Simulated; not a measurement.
## Single-point calculation, with input and output: MnPt₃

System: MnPt₃ (Pm-3m, 4 atoms in the cell).
Method: DFT LDA, scalar-relativistic, plane waves, PAW, spin-polarised.

The structure derives from an entry of the Crystallography Open Database. It belongs to a series of runs on one base structure; here: functional: LDA. Figures and captions count atoms from 1; the log counts them from 0 in places.

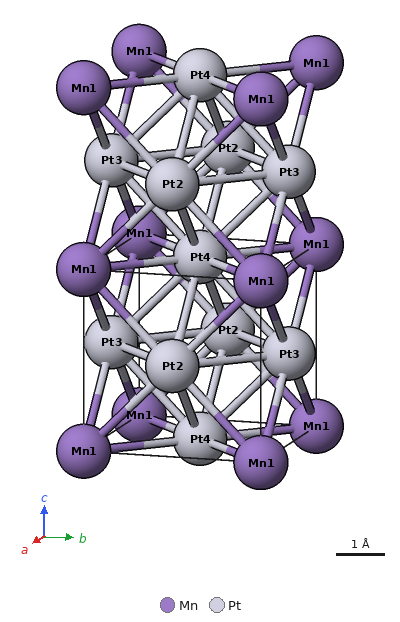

Figure 1. The structure as given in the input (ball-and-stick view of the cell of the calculation, repeated 1 × 1 × 2, seen slightly off an axis; atoms are numbered from 1 in the order of the input). An atom can appear more than once, as a periodic image. Near neighbours in the periodic cell (some may lie outside the picture): Mn has 12 Pt at 2.76 Å; Pt has 4 Mn at 2.76 Å and 8 Pt at 2.76 Å.

Input file:
```yaml
crystal:
  lattice:
    - [3.897, 0.0, 0.0]
    - [0.0, 3.897, 0.0]
    - [0.0, 0.0, 3.897]
  atoms:
    - { symbol: Mn, position: [0.0, 0.0, 0.0], spin: 4.44 }
    - { symbol: Pt, position: [0.0, 0.5, 0.5], spin: 0.21 }
    - { symbol: Pt, position: [0.5, 0.0, 0.5], spin: 0.21 }
    - { symbol: Pt, position: [0.5, 0.5, 0.0], spin: 0.21 }
basis:
  ecutwfc: 420
kpoints:
  mp_grid: { grid: [12, 12, 12] }
hamiltonian:
  xc: lda
scf:
  occupations: { method: gaussian, width: 0.1 }
output:
  forces: true
  stress: true
  eigenvalues: true
  populations: true
  write_density: true
  write_potential: true
  elf: true
  volumetric_format: npy
magnetization:
  spin_polarized: true
```

Run as:
```bash
dft run input.yaml --threads 1 --pin off --max-ram 2560MiB --backend cpu --events-out ev --progress --plain --runs-dir out
```

What the program printed:
```
Engine: dft, x86_64-unknown-linux-gnu
Pseudopotentials: kind: paw
Pseudopotential: Mn, paw, valence charge 15, recommended cutoff 420 eV (normal), Mn.paw
Pseudopotential: Pt, paw, valence charge 18, recommended cutoff 420 eV (normal), Pt.paw
Functional definition: SPW92
  exchange = slater_x
  correlation = pw_c
Crystal: 4 atoms, lattice volume = 59.182 Å³
Basis set: ecut = 420 eV, 1189 PW (Γ)
Bands: 45, of which v1, the nominal top of the filled ones, is band 35 counted from 1 (34 counted from 0)
Symmetry: 48 space group operations
Space group: Pm-3m (ITA 221), of the structure as read, at distance tolerance 3.9e-5 Å
Magnetic group: BNS 221.92 (UNI 1594), of the structure as read, at distance tolerance 3.9e-5 Å
k-points: 84 of 1728
Non-local potential: Mn, projectors of the file, l = 0: 3, l = 1: 2, l = 2: 3, l = 3: 1
Non-local potential: Pt, projectors of the file, l = 0: 3, l = 1: 2, l = 2: 2, l = 3: 1
PAW form: soft (Blöchl's): semilocal exchange-correlation on the pseudo side does not see the compensation charge
PAW frozen core: Mn, regenerated for the run's functional, and the local potential with it (the file was generated under x = pbe(κ = 0.804, μ = 0.2195149727645171), c = pbe(β = 0.06672455060314922))
PAW frozen core: Pt, regenerated for the run's functional, and the local potential with it (the file was generated under x = pbe(κ = 0.804, μ = 0.2195149727645171), c = pbe(β = 0.06672455060314922))
PAW one-centre angular grid: Mn, 590 points (default); XC on 64 Gauss nodes
PAW one-centre angular grid: Pt, 590 points (default); XC on 64 Gauss nodes
Initial density: superposition of atomic densities (chi_scale 0.1, normalization cell, long waves kept (reshape's long-wave potential 0.00 eV rms))
Starting moments: Σ|m| = 5.07 μB on 4 of 4 sites
Initial wavefunctions: pseudopotential atomic-orbital guess
Functional: x = slater, c = lda
SCF iter   1: F=—  HF=-40578.510549 eV  |F-HF|=—  |Δ(HF+E_count)|=         —  Δρ=8.90e-2 (↑6.38e-2 ↓8.90e-2)  dr2=1.92e1  dr2_m=1.84e-1  M=4.256 μB ∫|m|=4.319 μB  β_m=0.30  ethr=3.10e-3  ⟨swp⟩=5.8  Hψ=24722  notcnv=0  defer=46
Mixer restart at iter 1: flushing history
preconditioner: auto → Kerker (q_TF=auto, 2.799 Å⁻¹)  [metal: Δε(μ)=0.005 eV  Ē_g=9.195 eV  σ=0.100 eV  W_gap=0.03  n_scr=26 (ndim 8)  ℏωp=29.4 eV  f_vac=0.000  D(μ)=2.75/eV (n_scr^D=26)]
spin=Collinear: Kerker preconditioning applied to the charge; magnetization (m = ρ↑ − ρ↓) channel mixes plain (no charge-response kernel on spin).
SCF iter   2: F=—  HF=-40578.267357 eV  |F-HF|=—  |Δ(HF+E_count)|=   2.43e-1  Δρ=5.73e-2 (↑3.90e-2 ↓5.73e-2)  dr2=8.17e0  dr2_m=1.56e-1  M=4.210 μB ∫|m|=4.296 μB  β_m=0.52  ethr=3.10e-3  ⟨swp⟩=2.4  Hψ=13018  notcnv=0  defer=595
SCF iter   3: F=—  HF=-40577.220892 eV  |F-HF|=—  |Δ(HF+E_count)|=    1.05e0  Δρ=1.34e-2 (↑1.15e-2 ↓1.34e-2)  dr2=7.75e-1  dr2_m=2.04e-3  M=4.196 μB ∫|m|=4.323 μB  β_m=0.56  ethr=3.10e-3  ⟨swp⟩=2.5  Hψ=13078  notcnv=0  defer=585
SCF iter   4: F=—  HF=-40577.001917 eV  |F-HF|=—  |Δ(HF+E_count)|=   2.19e-1  Δρ=9.40e-3 (↑8.88e-3 ↓9.40e-3)  dr2=1.23e-1  dr2_m=1.09e-3  M=4.170 μB ∫|m|=4.309 μB  β_m=0.77  ethr=1.12e-3  ⟨swp⟩=2.1  Hψ=10092  notcnv=0  defer=606
SCF iter   5: F=—  HF=-40577.127569 eV  |F-HF|=—  |Δ(HF+E_count)|=   1.26e-1  Δρ=5.92e-3 (↑2.63e-3 ↓5.92e-3)  dr2=3.52e-2  dr2_m=2.11e-3  M=4.144 μB ∫|m|=4.288 μB  β_m=0.89  ethr=1.78e-4  ⟨swp⟩=2.0  Hψ=12474  notcnv=0  defer=606
SCF iter   6: F=—  HF=-40577.144855 eV  |F-HF|=—  |Δ(HF+E_count)|=   1.73e-2  Δρ=2.34e-3 (↑2.34e-3 ↓4.79e-4)  dr2=2.26e-3  dr2_m=8.31e-4  M=4.150 μB ∫|m|=4.299 μB  β_m=0.94  ethr=5.10e-5  ⟨swp⟩=2.0  Hψ=13162  notcnv=0  defer=607
SCF iter   7: F=—  HF=-40577.144553 eV  |F-HF|=—  |Δ(HF+E_count)|=   3.02e-4  Δρ=4.56e-4 (↑4.04e-4 ↓4.56e-4)  dr2=3.78e-4  dr2_m=4.75e-6  M=4.148 μB ∫|m|=4.298 μB  β_m=0.86  ethr=3.27e-6  ⟨swp⟩=1.7  Hψ=8624  notcnv=0  defer=605
SCF iter   8: F=—  HF=-40577.144449 eV  |F-HF|=—  |Δ(HF+E_count)|=   1.04e-4  Δρ=1.56e-4 (↑1.04e-4 ↓1.56e-4)  dr2=1.17e-5  dr2_m=7.36e-6  M=4.146 μB ∫|m|=4.295 μB  β_m=0.93  ethr=5.48e-7  ⟨swp⟩=2.0  Hψ=10222  notcnv=0  defer=605
SCF iter   9: F=—  HF=-40577.144446 eV  |F-HF|=—  |Δ(HF+E_count)|=   3.10e-6  Δρ=8.88e-5 (↑8.88e-5 ↓5.62e-5)  dr2=1.16e-6  dr2_m=2.67e-6  M=4.146 μB ∫|m|=4.295 μB  β_m=0.88  ethr=1.70e-8  ⟨swp⟩=2.1  Hψ=10372  notcnv=0  defer=605
SCF iter  10: F=—  HF=-40577.144445 eV  |F-HF|=—  |Δ(HF+E_count)|=   4.59e-7  Δρ=2.50e-5 (↑2.50e-5 ↓1.12e-5)  dr2=2.27e-7  dr2_m=1.57e-7  M=4.146 μB ∫|m|=4.295 μB  β_m=0.94  ethr=1.68e-9  ⟨swp⟩=2.2  Hψ=10593  notcnv=0  defer=605
SCF iter  11: F=—  HF=-40577.144445 eV  |F-HF|=—  |Δ(HF+E_count)|=   4.82e-8  Δρ=4.09e-6 (↑4.09e-6 ↓3.08e-6)  dr2=3.15e-8  dr2_m=4.26e-10  M=4.146 μB ∫|m|=4.295 μB  β_m=0.87  ethr=3.29e-10  ⟨swp⟩=2.1  Hψ=10446  notcnv=0  defer=605
SCF iter  12: F=-40577.144445 eV  HF=-40577.144445 eV  |F-HF|=2.66e-9  |Δ(HF+E_count)|=   2.74e-9  Δρ=1.10e-6 (↑1.10e-6 ↓9.02e-7)  dr2=2.72e-9  dr2_m=2.31e-11  M=4.146 μB ∫|m|=4.295 μB  ethr=4.57e-11  ⟨swp⟩=11.1  Hψ=47559  notcnv=0
SCF 1 converged in 12 iterations: F = -40577.144445 eV  dr2 = 2.72e-9
  greatest PAW one-centre occupation: 1.003 electrons in one spin orbital (limit 2), on the Mn atom at site 0 (counted from 0), in its partial waves of l = 1
```

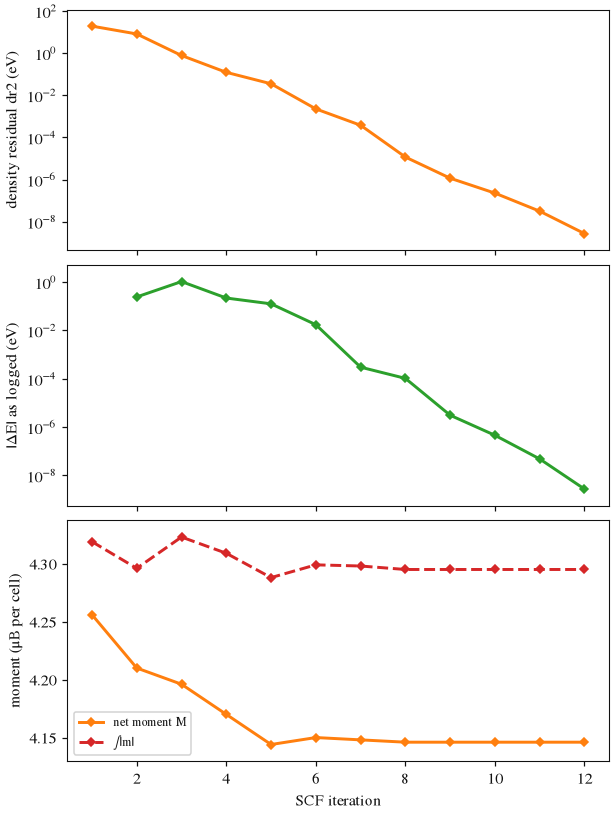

Figure 2. Convergence of the self-consistent field: density residual dr2, size of the energy change and magnetic moment against the SCF iteration. The residual falls at every step. The net moment goes from 4.3 to 4.1 μB per cell.

```
SCF converged after 12 iterations
Magnetization: 4.1457 μB (36.5728 up, 32.4272 down)
Absolute magnetization: 4.2966 μB (∫|ρ↑−ρ↓|, with the PAW one-centre terms)
Spin contamination: 0.2032 ħ² per cell (⟨S²⟩ above its minimum at these occupations)
Per-site moments (μB) at R_I (Å): [(3.661629192633705, 1.1366829895921402), (0.14519124556032303, 1.1366829895921402), (0.14519124556032262, 1.1366829895921402), (0.14519124556032276, 1.1366829895921402)]
Free energy (F): -40577.144445 eV
Harris-Foulkes:  -40577.144445 eV  (|F-HF|=2.66e-9)
Internal energy: -40577.128393 eV  (E = F + TS)
E sigma→0 (E₀):  -40577.136419 eV
Entropy (-TS):   -0.016052 eV (-4.013 meV/atom)
Fermi energy:    21.133333 eV
--- Per-component energies (eV) ---
  E_band       = -648.999977
  E_kinetic    = 2216.610249
  E_local      = -6271.775301  (includes V_loc(G=0)·N_el)
  E_nonlocal   = 869.950688
  E_hartree    = 2388.375193
  E_xc         = -893.869524
  E_vxc        = -1053.252830  (∫ρ·V_xc dr)
  E_paw        = -28777.863929  (= ΣΔE_a)
  E_vpaw       = -1187.284118  (= ΣTr[D̂ρ^β])
  E_aug_tail   = 0.000484  (compensation charges beyond the density's cutoff)
  E_ewald      = -10110.331814
  E_core_change = 1.775561  (= ΣΔE_core)
  E_smearing   = -0.016052  (= −TS)
  E_closure    = 0.000000  (closes the sum)
  Σ components = -40577.144445   (vs F -40577.144445, Δ=0.00e0)
--- Forces (eV/Å), atoms counted from 1 ---
  atom   1  Mn    -0.00000000     0.00000000     0.00000000
  atom   2  Pt     0.00000000     0.00000000     0.00000000
  atom   3  Pt     0.00000000    -0.00000000     0.00000000
  atom   4  Pt     0.00000000    -0.00000000     0.00000000
  max |Σ_I F_I| component: 1.93e-28 eV/Å
--- Stress (GPa, compression-positive) ---
      -10.319182       0.000000       0.000000
        0.000000     -10.319182       0.000000
        0.000000       0.000000     -10.319182
  P = ⅓ Tr σ = -10.3192 GPa (-103.192 kbar)
--- Band table (eV; the first three rows and the last of 168) ---
  k-point 0 ↑: bands = ["-77.4973", "-77.4611", "-77.4611", "-59.0300", "-31.7877", "-31.7877", "-31.7877", "-31.5493", "-31.5493", "-31.5493", "-31.4459", "-31.4459", "-31.4459", "-28.1222", "-28.1222", "-28.1222", "11.2912", "14.1366", "14.7548", "14.7548", "14.9477", "14.9477", "14.9477", "17.8102", "17.8102", "17.8102", "19.6035", "19.6035", "20.8218", "20.8218", "21.0379", "21.0379", "21.0379", "21.2557", "21.7111", "21.7111", "21.7111", "22.8677", "22.8677", "22.8677", "29.4697", "29.4697", "31.3143", "32.1355", "32.1355"]
  k-point 1 ↑: bands = ["-77.4968", "-77.4616", "-77.4611", "-59.0300", "-31.7845", "-31.7845", "-31.7822", "-31.5502", "-31.5502", "-31.5496", "-31.4519", "-31.4483", "-31.4483", "-28.1227", "-28.1224", "-28.1224", "11.3820", "14.1955", "14.7818", "14.8276", "14.9808", "15.0012", "15.0012", "17.7576", "17.8463", "17.8463", "19.5483", "19.6234", "20.7370", "20.7404", "20.7404", "20.7863", "21.0372", "21.1749", "21.3619", "21.3619", "21.7114", "22.4224", "23.4674", "23.4674", "29.4105", "29.6643", "31.4138", "32.1913", "32.1913"]
  k-point 2 ↑: bands = ["-77.4952", "-77.4632", "-77.4610", "-59.0300", "-31.7751", "-31.7751", "-31.7659", "-31.5531", "-31.5531", "-31.5502", "-31.4694", "-31.4548", "-31.4548", "-28.1240", "-28.1229", "-28.1229", "11.6498", "14.3632", "14.8544", "15.0399", "15.0776", "15.1609", "15.1609", "17.6079", "17.9521", "17.9521", "19.3861", "19.6818", "19.9880", "19.9880", "20.4989", "20.6529", "20.9693", "20.9777", "20.9777", "21.0352", "21.3960", "21.7120", "24.4871", "24.4871", "29.2476", "29.5997", "32.1007", "32.1007", "32.3757"]
  k-point 83 ↓: bands = ["-77.3821", "-77.3821", "-77.3821", "-55.1755", "-31.8250", "-31.6159", "-31.6159", "-31.6159", "-31.3906", "-31.3906", "-31.3223", "-31.3223", "-31.3223", "-24.3796", "-24.3796", "-24.3796", "14.4463", "14.4463", "14.4463", "14.6503", "17.3423", "17.3423", "17.3423", "18.3557", "18.3557", "18.3557", "19.1035", "19.1035", "20.7550", "20.8600", "20.8600", "20.8600", "21.3707", "21.3707", "21.3707", "22.9755", "22.9755", "22.9755", "23.3061", "23.3061", "27.0297", "27.0297", "27.0297", "29.3163", "36.0106"]
--- Löwdin populations: 4 sites ---
  site symbol       q [e]    m [muB]
     0     Mn     14.4937     3.7689
     1     Pt     17.9495     0.1416
     2     Pt     17.9495     0.1416
     3     Pt     17.9495     0.1416
  spilling = 0.009533 (of n_electrons = 69.000000)
```

File populations.tsv:
```
# site	symbol	l	j	q_up	q_dn
# orbitals = lowdin
# n_electrons = 69.000000
# spilling = 0.009533
0	Mn	0_3S	-	0.999630	0.999741
0	Mn	0_4S	-	0.405760	0.430743
0	Mn	1_3P	-	2.999435	2.998936
0	Mn	2_3D	-	4.726459	0.933008
1	Pt	0_5S	-	0.991444	0.991334
1	Pt	0_6S	-	0.498363	0.523217
1	Pt	1_5P	-	2.998477	2.998252
1	Pt	2_5D	-	4.557281	4.391128
2	Pt	0_5S	-	0.991444	0.991334
2	Pt	0_6S	-	0.498363	0.523217
2	Pt	1_5P	-	2.998477	2.998252
2	Pt	2_5D	-	4.557281	4.391128
3	Pt	0_5S	-	0.991444	0.991334
3	Pt	0_6S	-	0.498363	0.523217
3	Pt	1_5P	-	2.998477	2.998252
3	Pt	2_5D	-	4.557281	4.391128
```

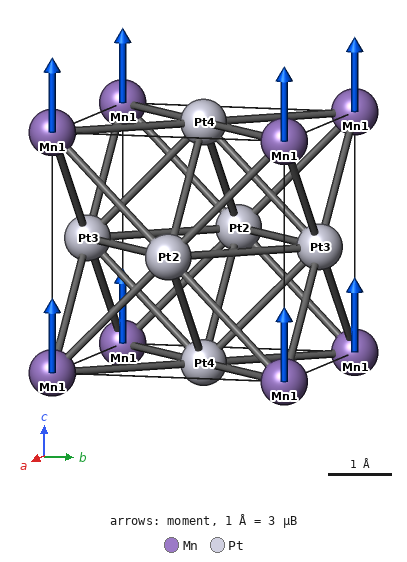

Figure 3. Magnetic moments of the sites as blue arrows (ball-and-stick view of the cell of the calculation, seen slightly off an axis; atoms are numbered from 1 in the order of the input); small moments hardly show. The run is collinear, so the axis drawn is arbitrary. Site moments: Mn1 (3.66 μB); all 3 Pt atoms (0.15 μB). They are counted near the atoms and needn't add up to the moment of the cell.

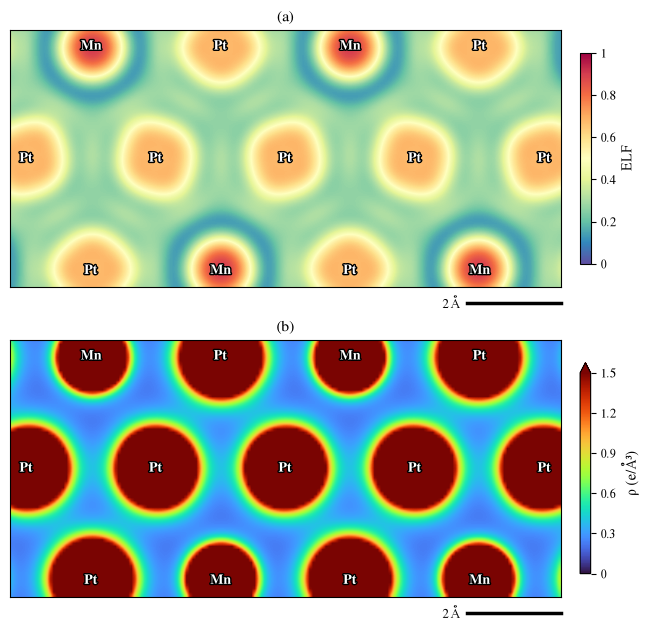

Figure 4. (a) electron localisation function; (b) valence charge density (pseudo) on the (111) plane of the conventional cell. Atoms in the plane: Mn and Pt. Mn–Pt (2.76 Å): ρ is about 0.31 e/Å³ halfway; the ELF is about 0.30 at the midpoint (no localised pair between them). Pt–Pt (2.76 Å): ρ is about 0.4 e/Å³ halfway; the ELF is about 0.30 at the midpoint; no shared electron pair. Away from the nuclei the density in this plane falls to 0.23 e/Å³ at its lowest. The strong features right at Mn and Pt lie inside the PAW spheres (semicore, d or f shells) and say nothing about bonding. In a PAW calculation such maps are meaningful between the atoms, not at the nuclei.

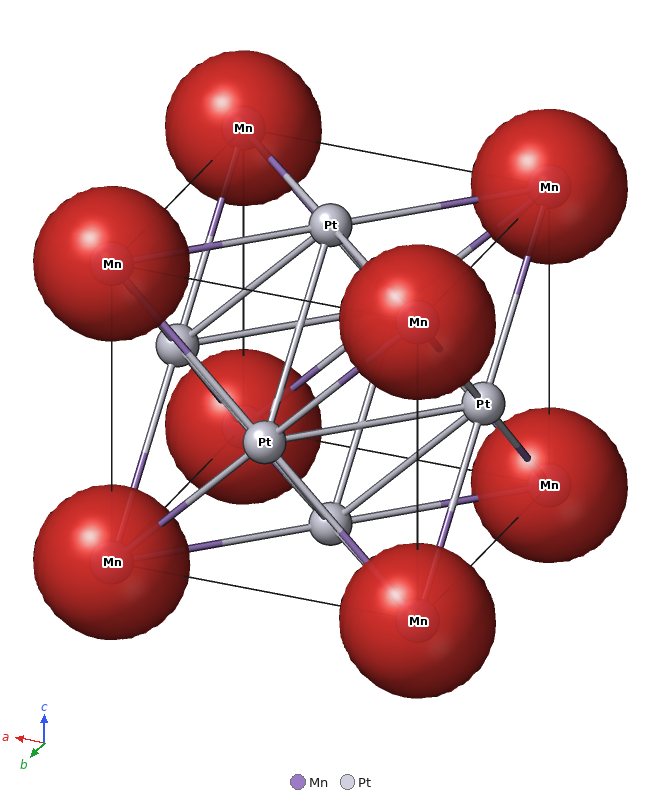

Figure 5. Isosurface of the spin density (up minus down) at +0.2 e/Å³ (red), seen at an oblique angle. Sticks mark near contacts. The outline is the cell set on symmetry axes. The cell of the calculation (4 atoms) carries 4.1 μB net.

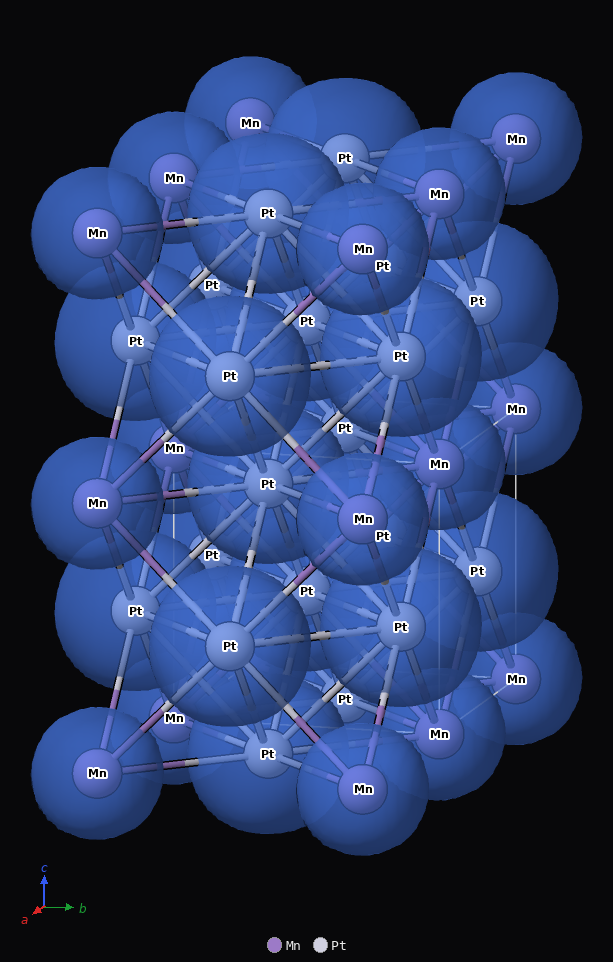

Figure 6. Isosurface of the valence electron density at 0.5 e/Å³ (blue), seen slightly off an axis. Sticks mark near contacts. The outline is the cell set on symmetry axes. At this value the density breaks into separate islands; it holds about 85 % of the electrons treated as valence (semicore included). It is pinched off along the Mn–Pt (2.76 Å) and Pt–Pt (2.76 Å) contacts. On the grid the lowest density along these lines, outside the cores, is 0.28 e/Å³ (Mn–Pt, 2.76 Å) and 0.4 e/Å³ (Pt–Pt, 2.76 Å).

Results in brief:

| quantity | value |
| --- | --- |
| outcome | converged |
| space group (tolerance 0.01 Å) | Pm-3m (221) |
| electrons treated | 69 |
| free energy | −40577.1444 eV |
| Fermi energy | 21.133 eV |
| gap on the k-point mesh | none (metallic) |
| net moment of the cell | 4.15 μB |
| integrated absolute moment | 4.30 μB |
| pressure | −10.32 GPa |
| largest force (length of the vector) | under 0.001 eV/Å |
| hardware | 1 thread of Intel Xeon @ 2.50GHz (Skylake/Cascade Lake), 189 GiB of memory available, shared host |
| wall time | 74 s |
| peak memory | 0.6 GiB |

Notes:

Spin–orbit coupling is left out, which matters for Pt. The cell is under a tension of 10.3 GPa at this level, so it is not at its equilibrium volume.
